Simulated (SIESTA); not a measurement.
**Energy of AlIr along an even scaling of the cell**

System: AlIr (Pm-3m, 2 atoms in the cell).
Method: Kohn-Sham DFT of a periodic cell, PBEsol, PseudoDojo 0.4 standard, converted to PSML, no spin polarisation (SIESTA 5.4.2).

The 7 runs differ only in the geometry, by an even scaling of the cell at fixed fractional positions. The structure derives from a Materials Project entry.

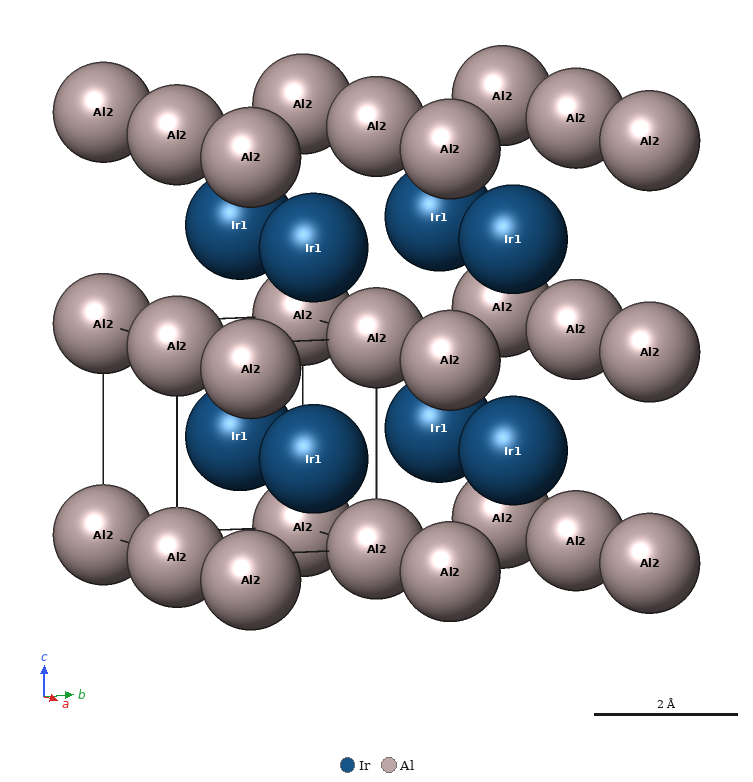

Figure 1. The structure of run 4 (spheres-only view of the cell of the calculation, repeated 2 × 2 × 2, seen slightly off an axis; atoms are numbered from 1 in the order of the input). An atom can appear more than once, as a periodic image.

**Input of run 4**
```
SystemName                      AlIr
SystemLabel                     AlIr
NumberOfSpecies                 2
NumberOfAtoms                   2
%block ChemicalSpeciesLabel
  1  77 Ir
  2  13 Al
%endblock ChemicalSpeciesLabel

LatticeConstant                 1.0 Ang
%block LatticeVectors
     2.9945548500     0.0000000000     0.0000000000
     0.0000000000     2.9945548500     0.0000000000
     0.0000000000     0.0000000000     2.9945548500
%endblock LatticeVectors
AtomicCoordinatesFormat         Fractional
%block AtomicCoordinatesAndAtomicSpecies
     0.5000000000     0.5000000000     0.5000000000  1  Ir
     0.0000000000     0.0000000000     0.0000000000  2  Al
%endblock AtomicCoordinatesAndAtomicSpecies

%block kgrid.MonkhorstPack
    9   0   0  0.0
    0   9   0  0.0
    0   0   9  0.0
%endblock kgrid.MonkhorstPack
XC.Functional                   GGA
XC.Authors                      PBEsol
PAO.BasisSize                   DZP
PAO.EnergyShift                 0.003 Ry
Mesh.Cutoff                     800 Ry
OccupationFunction              FD
ElectronicTemperature           0.05 eV
MaxSCFIterations                120
SCF.MustConverge                false
SCF.Mixer.Method                Pulay
SCF.Mixer.Weight                0.25
SCF.Mixer.History               8
SCF.DM.Tolerance                5.0e-05
SCF.H.Tolerance                 1.0e-03 eV
WriteForces                     true
Charge.Mulliken                 end
%block PAO.Basis
  Ir 5
  n=5 0 2
    2.799 0.000
  n=6 0 2
    6.762 0.000
  n=5 1 2
    3.326 0.000
  n=6 1 1
    6.762
  n=5 2 2
    5.613 0.000
%endblock PAO.Basis
```

Command:
```bash
siesta AlIr.fdf > AlIr.out 2>&1
```

Lattice vectors (Å) and fractional positions of run 4:
```
   2.994555    0.000000    0.000000
   0.000000    2.994555    0.000000
   0.000000    0.000000    2.994555
Ir  0.500000  0.500000  0.500000
Al  0.000000  0.000000  0.000000
```

Run 5 differs from it as follows:
```diff
-     2.9945548500     0.0000000000     0.0000000000
-     0.0000000000     2.9945548500     0.0000000000
-     0.0000000000     0.0000000000     2.9945548500
+     3.0143869170     0.0000000000     0.0000000000
+     0.0000000000     3.0143869170     0.0000000000
+     0.0000000000     0.0000000000     3.0143869170
```

**Results, with one run withheld**

```csv
run,volume per atom (Å³),"free energy per atom, from the lowest run given (meV)",pressure (GPa)
1,12.621,37.54,16.97
2,12.890,14.94,10.24
3,13.158,2.82,4.37
4,13.427,0.00,−0.87
5,13.695,?,?
6,13.964,18.50,−9.78
7,14.232,38.02,−13.39
```

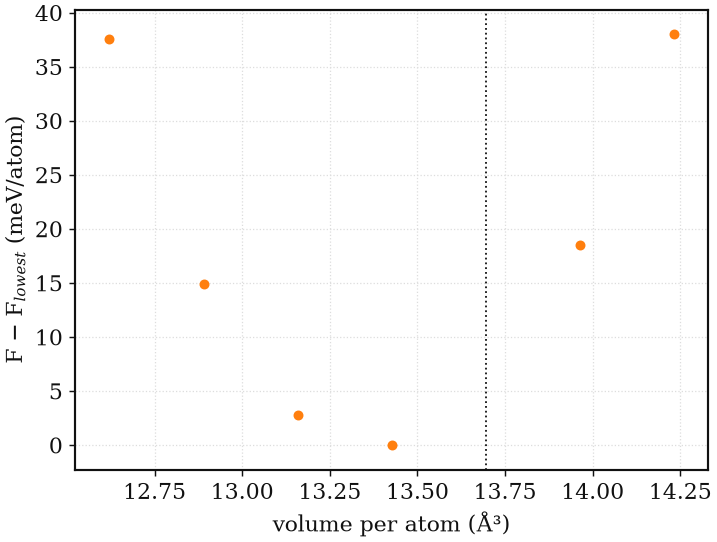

Figure 2. Free energy per atom of the runs given; the dotted line marks run 5.

What should run 5 give?

A cubic polynomial in V^(−2/3) (the Birch–Murnaghan form), fitted to the 6 runs given, misses them by at most 0.01 meV per atom. With x = V^(−2/3) − 0.17759 Å⁻², it reads F = −0.10992 + 217.88 x + 7.531e+05 x² + 1.396e+06 x³ (meV per atom). At run 5 it gives 5.52 meV per atom, and the run itself gives 5.48. The slope of the fit gives a pressure −dF/dV of −5.59 GPa there, and the run prints −5.57 GPa. The fit has its minimum at 13.378 Å³ per atom, where V d²F/dV² gives 252 GPa: the bulk modulus at this level, since symmetry fixes the shape and the positions.

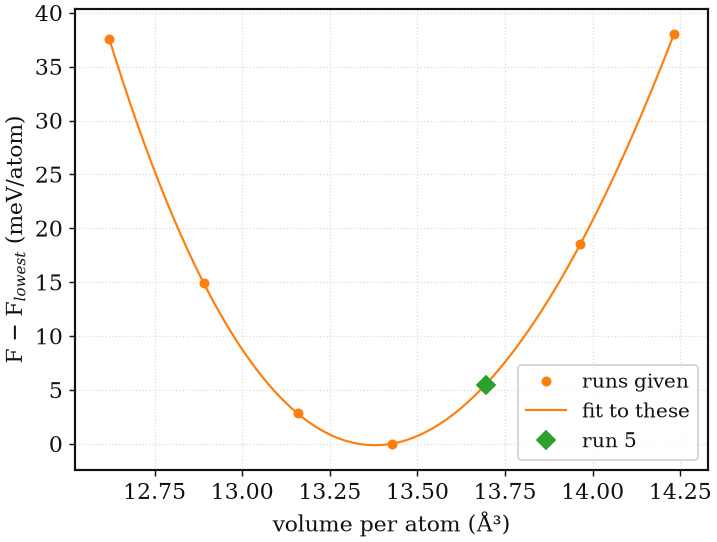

Figure 3. The fit and the withheld run.

**Some lines of the output (run 5)**
```
[...]
outcell: Cell volume (Ang**3)        :     27.3903
stepf: Fermi-Dirac step function
siesta: Etot    =     -3190.171050
siesta: FreeEng =     -3190.171970
        iscf     Eharris(eV)        E_KS(eV)     FreeEng(eV)     dDmax    Ef(eV) dHmax(eV)
siesta: E_KS(eV) =            -3194.1105
siesta: E_KS - E_eggbox =     -3194.1105
siesta: Etot    =     -3194.110497
siesta: FreeEng =     -3194.114989
siesta:         Fermi =      -4.635528
siesta: Cell volume =         27.390313 Ang**3
    Orbital volume contribution        =           2.605608 eV
```

Notes on the run: xc_check: WARNING: Pseudopotential generated with GGA PBE functional. Points of doubt noted for this run: mulliken charges of long orbitals; valence orbitals made in semicore potential. Spin–orbit coupling is left out, which matters for Ir. With a small basis of atomic orbitals these values can differ much from converged plane-wave results.

Time and hardware: 7 timed runs behind this (PBEsol single point; inputs of 2 atoms) needed 1.8 to 2.1 min of wall time each (median 1.9 min), on one thread of Arm Neoverse V1. The hosts were shared with other jobs, which can slow a run.
